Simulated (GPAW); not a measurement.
# X-ray absorption near the S K edge of CdS

Hawleyite (CdS) in the cubic space group F4̄3m; a = 5.833 Å. Nearest to the absorbing atom are four Cd at 2.53 Å. The S K edge was computed with PBE in GPAW, from dipole transitions into the empty bands. One of the 8 atoms of the repeated cell carries a full core hole. The lines are broadened by a Gaussian of 0.9 eV full width that widens to 3.5 eV at 25 eV.

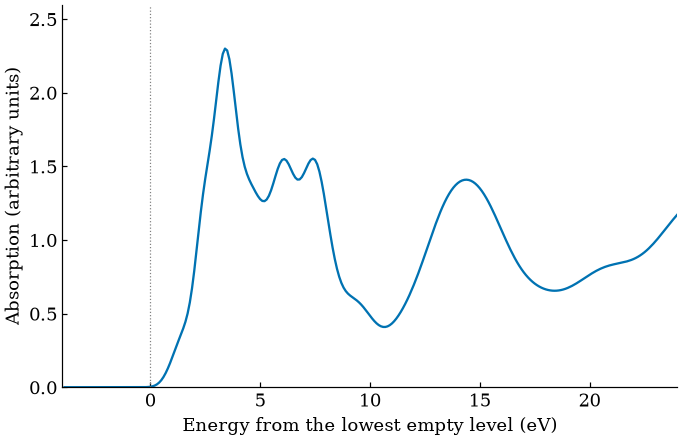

**At what energy does the curve first reach half of its greatest height?** At about 2.3 eV.

**At what energy does the absorption peak in the range shown?** 3.4 eV above the lowest empty level.

**Which states does this edge probe?** The curve maps the empty p states around the S atom, as the electron comes from a 1s level.

Only 5.8 Å part a hole from its images, so a larger cell could change the shape somewhat.

Run times and hardware (GPAW, PBE, CdS, cutoff 430 eV), all on 2 MPI ranks of Arm Neoverse V1, shared host:

| run | atoms | k-mesh | spectrum's k-mesh | empty bands | core hole | wall time |
| --- | --- | --- | --- | --- | --- | --- |
| SCF | 2 | 7×7×7 | – | – | – | 4.8 s |
| core-level spectrum | 8 | 3×3×3 | 4×4×4 | 121 | FCH | 2.3 min |
